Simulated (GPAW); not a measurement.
## Dielectric function and optical constants of BaO

Aim: the dielectric function of BaO, and the optical constants that follow from it. The cell comes from an older database entry, whose edges can differ from later determinations, mostly by under a per cent.

Program: GPAW 26.7.0. Level of theory: DFT, PBE, plane-wave PAW (GPAW data sets), scalar-relativistic, RPA, optical limit. Results are calculated unless marked as measured.

The database entry behind the starting cell differs from later determinations by our own check (about 0.7 % short), so it need not match the best structure at ambient conditions.

## 1. Starting point

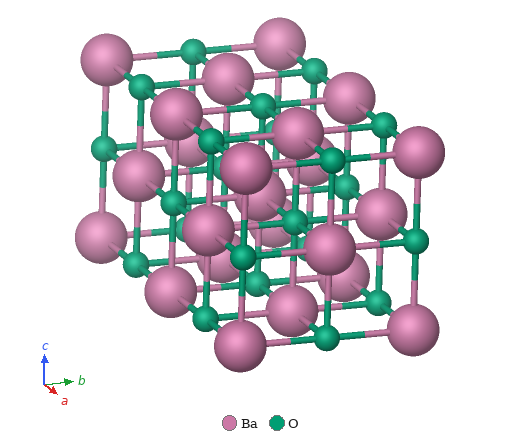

Start, viewed slightly off an axis; barium pink, oxygen teal. 2×1×1 cells are drawn. This picture shows the conventional cell, with its axes. Some periodic images of atoms are drawn too.

As a file:

```xyz
2
Lattice="0.0000 2.7500 2.7500 2.7500 0.0000 2.7500 2.7500 2.7500 0.0000" Properties=species:S:1:pos:R:3 pbc="T T T"
Ba    0.0000    0.0000    0.0000
O     2.7500    2.7500    2.7500
```

## 2. Dielectric function, RPA

Local fields let the induced charge screen the field inside the cell, which as a rule lowers ε, most along directions where the density is uneven.

Contents of df.py:

```python
from gpaw.response.df import DielectricFunction

df = DielectricFunction('full.gpw', frequencies={'type': 'nonlinear', 'domega0': 0.03, 'omega2': 8},
                        ecut=50,
                        eta=0.15,
                        nbands=30,
                        txt='df.txt')
for direction in ['x']:
    df.get_dielectric_function(xc='RPA', direction=direction, filename=f'df_{direction}.csv')
```

Run with:

```bash
> OMP_NUM_THREADS=1 python df.py
```

Numbers of over 12 decimals in the logs are rounded to 6 here.

What it wrote:

```text
Using integrator: PointIntegrator
NonLinearFrequencyDescriptor(from 0.000 to 59.487 eV, 487 points)
Nonperiodic BCs:  [False False False]
Using integrator: PointIntegrator
NonLinearFrequencyDescriptor(from 0.000 to 59.487 eV, 487 points)
Nonperiodic BCs:  [False False False]

Calculating chi0 body with:
    Ground state adapter containing:
    Number of spins: 1
    Number of kpoints: 1331
    Number of irreducible kpoints: 56
    Number of completely occupied states: 8
    Number of partially occupied states: 8

    Linear response parametrization:
    q_c: [0.0, 0.0, 0.0]
    Number of frequency points: 487
    Planewave cutoff: 50.0
    Number of bands: 30
    Number of planewaves: 27
    Broadening (eta): 0.15

Integrating chi0 body.

Symmetries of q_c:
    Direct symmetries (Uq -> q): 48
    Indirect symmetries (TUq -> q): 0
In total 48 allowed symmetries.

56 groups of equivalent kpoints. 95.792637% reduction.

Integral kind: spectral function

Calculating chi0 optical extensions with:
    Ground state adapter containing:
    Number of spins: 1
    Number of kpoints: 1331
    Number of irreducible kpoints: 56
    Number of completely occupied states: 8
    Number of partially occupied states: 8

    Linear response parametrization:
    Number of frequency points: 487
    Planewave cutoff: 50.0
    Number of bands: 30
    Number of planewaves: 27
    Broadening (eta): 0.15
Integrating chi0 head and wings.

Symmetries of q_c:
    Direct symmetries (Uq -> q): 48
    Indirect symmetries (TUq -> q): 0
In total 48 allowed symmetries.

56 groups of equivalent kpoints. 95.792637% reduction.

Integral kind: spectral function wings
```

The job ended after 9.7 s (1 thread of Arm Neoverse V1, shared host; peak memory 0.23 GiB).

This step gave:

| Quantity | Value |
| --- | --- |
| electronic dielectric constant ε∞, mean over x, y and z (by symmetry where fewer were run) | 4.085 |
| main peak of Im epsilon, first axis | 7.608 eV |
| centre of weight of the strongest loss peak in the window | 10.91 eV |

Some rows of df_x.csv (energy; Re and Im without local fields; Re and Im with them):

```text
0.000000, 4.465401, 0.000000, 4.084475, 0.000000
0.429336, 4.482652, 0.012308, 4.100229, 0.011240
0.878195, 4.540956, 0.027721, 4.153481, 0.025324
1.347938, 4.661380, 0.052884, 4.263520, 0.048340
1.840057, 4.913276, 0.128557, 4.493891, 0.117727
2.356191, 5.242602, 0.552824, 4.791737, 0.502351
2.898142, 5.061152, 0.787110, 4.622366, 0.715278
3.467895, 4.892283, 0.905608, 4.471527, 0.824527
4.067647, 4.989053, 1.227689, 4.576439, 1.137988
4.699832, 5.186885, 1.839740, 4.770575, 1.699358
5.367152, 5.304409, 2.260840, 4.844732, 2.111968
6.072622, 5.649651, 3.376824, 5.184666, 3.158928
6.819608, 3.787528, 4.407421, 3.322570, 4.193712
7.611886, 2.825311, 6.232499, 2.506032, 5.806252
8.453705, 0.964125, 4.701309, 0.684175, 4.327126
9.349861, -0.092946, 3.440284, -0.216474, 3.181996
10.305790, -0.005429, 1.624356, -0.249878, 1.576159
11.327680, 1.085224, 0.790181, 0.601916, 0.719067
12.422601, 1.836360, 1.455400, 1.094393, 1.349045
13.598673, 2.225904, 2.205636, 1.156317, 1.220466
```

Values under the direct gap are tails of Lorentzian lines. The Im ε, E ∥ x by photon energy; read off at these points:

```
photon energy (eV)  Im ε, E ∥ x
              0.00            0
              0.50       0.0132
              1.00       0.0301
              1.50       0.0605
              2.00        0.200
              2.50        0.780
              3.00        0.863
              3.50        0.807
              4.00         1.21
              4.50         1.64
              5.00         1.82
              5.50         2.13
              6.00         3.12
              6.50         4.45
              6.66         4.85
              7.00         4.23
              7.50         5.53
              7.61         5.80
              8.00         5.21
              8.50         4.23
              9.00         3.48
              9.50         2.88
             10.00         2.16
             10.50         1.39
             11.00        0.980
             11.50        0.664
             12.00        0.982
             12.50         1.28
             13.00         1.24
             13.17         1.53
             13.50         1.23
```

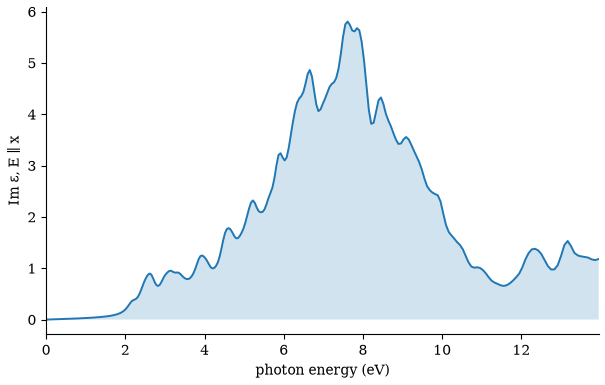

Im ε, E ∥ x against photon energy.

Re ε, E ∥ x against photon energy:

```
photon energy (eV)  Re ε, E ∥ x
                 0         4.08
                 1         4.18
                 2         4.62
                 3         4.63
                 4         4.60
                 5         5.17
                 6         5.01
                 7         3.67
                 8        0.489
                 9        0.362
                10       -0.547
                11        0.305
                12         1.44
                13         1.54
```

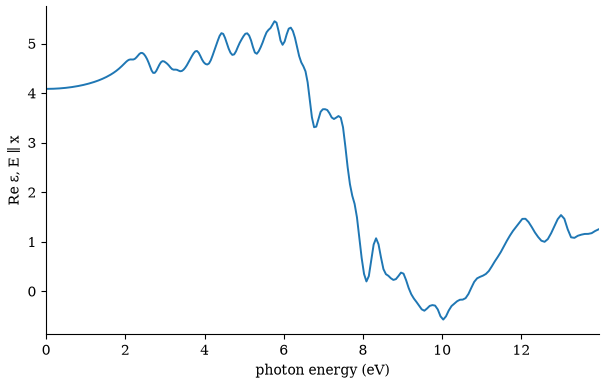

Re ε, E ∥ x, plotted against photon energy.

The reflectivity at normal incidence, E ∥ x has structure finer than the step of the table below, so its rows give means over 1 eV, whole bins alone (the curve runs from 0 to 14.0 eV). Peaks (eV: height): 8.0: 29.7, 10.0: 27.9, 13.2: 7.91.

The reflectivity at normal incidence, E ∥ x by photon energy; means over each step:

```
photon energy (eV)  reflectivity at normal incidence, E ∥ x (%)
                 1                                         11.8
                 2                                         13.3
                 3                                         13.5
                 4                                         14.6
                 5                                         16.5
                 6                                         20.1
                 7                                         22.2
                 8                                         26.6
                 9                                         25.3
                10                                         24.9
                11                                         11.1
                12                                         4.56
                13                                         5.95
```

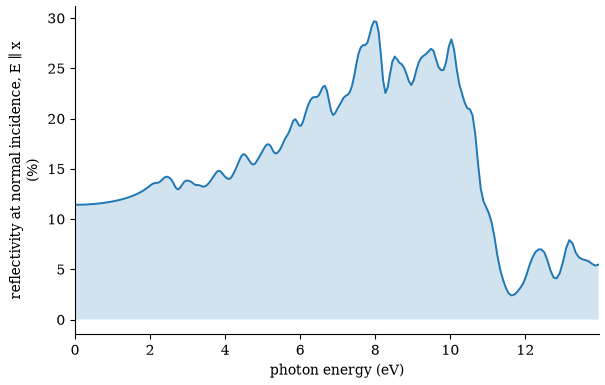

Reflectivity at normal incidence, E ∥ x, plotted against photon energy.

Table of refractive index n and extinction k by photon energy:

```
photon energy (eV)      n        k
                 0   2.02        0
                 1   2.04  0.00736
                 2   2.15   0.0465
                 3   2.16    0.200
                 4   2.16    0.280
                 5   2.31    0.394
                 6   2.34    0.669
                 7   2.15    0.982
                 8   1.69     1.54
                 9   1.39     1.25
                10  0.916     1.18
                11  0.816    0.601
                12   1.26    0.389
                13   1.32    0.467
```

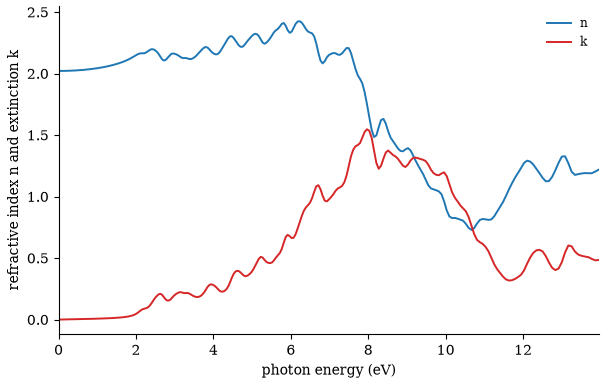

Refractive index n and extinction k, plotted against photon energy.

Values under the direct gap are tails of Lorentzian lines. The Im ε, E ∥ x by photon energy; read off at these points:

```
photon energy (eV)  without local fields  with local fields
               0.0                     0                  0
               1.0                0.0329             0.0301
               2.0                 0.218              0.200
               3.0                 0.949              0.863
               4.0                  1.31               1.21
               5.0                  1.98               1.82
               6.0                  3.33               3.12
               6.7                  4.99               4.76
               7.0                  4.53               4.23
               7.6                  6.22               5.80
               8.0                  5.52               5.21
               8.5                  4.60               4.23
               9.0                  3.86               3.48
              10.0                  2.27               2.16
              11.0                  1.04              0.980
              12.0                  1.08              0.982
              13.0                  1.63               1.24
```

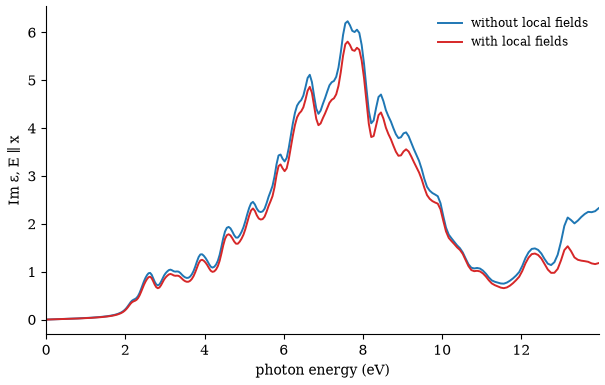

Im ε, E ∥ x against photon energy.

At chosen wavelengths:

```
wavelength (nm)     n      k  R (%)     1/α
            800  2.08  0.016   12.3  4.0 µm
            633  2.14  0.040   13.2  1.3 µm
            532  2.19  0.106   14.0  398 nm
            405  2.15  0.213   13.8  151 nm
            365  2.12  0.208   13.2  140 nm
            248  2.31  0.394   16.8   50 nm
            193  2.35  0.924   22.1   17 nm
```

Below the direct gap, k and the depth come from the tails of the Lorentzian lines, not from transitions.

Rows near the edge hang on the gap, which this functional as a rule makes too small, and phonon-assisted absorption is left out.

## 3. Summary of results

```
electronic dielectric constant ε∞, mean over x, y and z (by symmetry where fewer were run) (RPA) : 4.08
main peak of Im epsilon, first axis                                                              : 7.61 eV
centre of weight of the strongest loss peak in the window, first axis                            : 10.9 eV
```

At this level (PBE, RPA) BaO has ε∞ = 4.08 and n = 2.03 at 1550 nm, and Im ε peaks at 7.6 eV. Local fields change the static value along x from 4.47 to 4.08 (-9 %). Distinct maxima of Im ε, read by a parabola through the highest points, lie at 6.65 eV (4.9), 7.61 eV (5.8), 8.44 eV (4.3) and 13.16 eV (1.5). Excitons and phonon-assisted transitions are missing; PBE gaps are as a rule too small, which pulls the onset down and ε∞ up. Spin-orbit coupling is left out although heavy atoms are present. The sum runs over mesh points, so small or evenly spaced maxima can still be ripples of the mesh. In this version of GPAW the matrix elements of the optical limit are incomplete, which can lower ε − 1 by up to a tenth where first-row anions or d states rule, and shift it by more in d metals.

[Machine, clock and banner lines and Python warnings are left out of the logs.]

[Logs are printed without paths, hosts, clocks, repeated set-up lines and the standing remarks that a program may print on its own settings, such as how far it seeks lower states.]

[Hosts, paths, dates, database ids (printed as entryN), source tags and the programs' standing remarks are cut or masked in the printed files.]
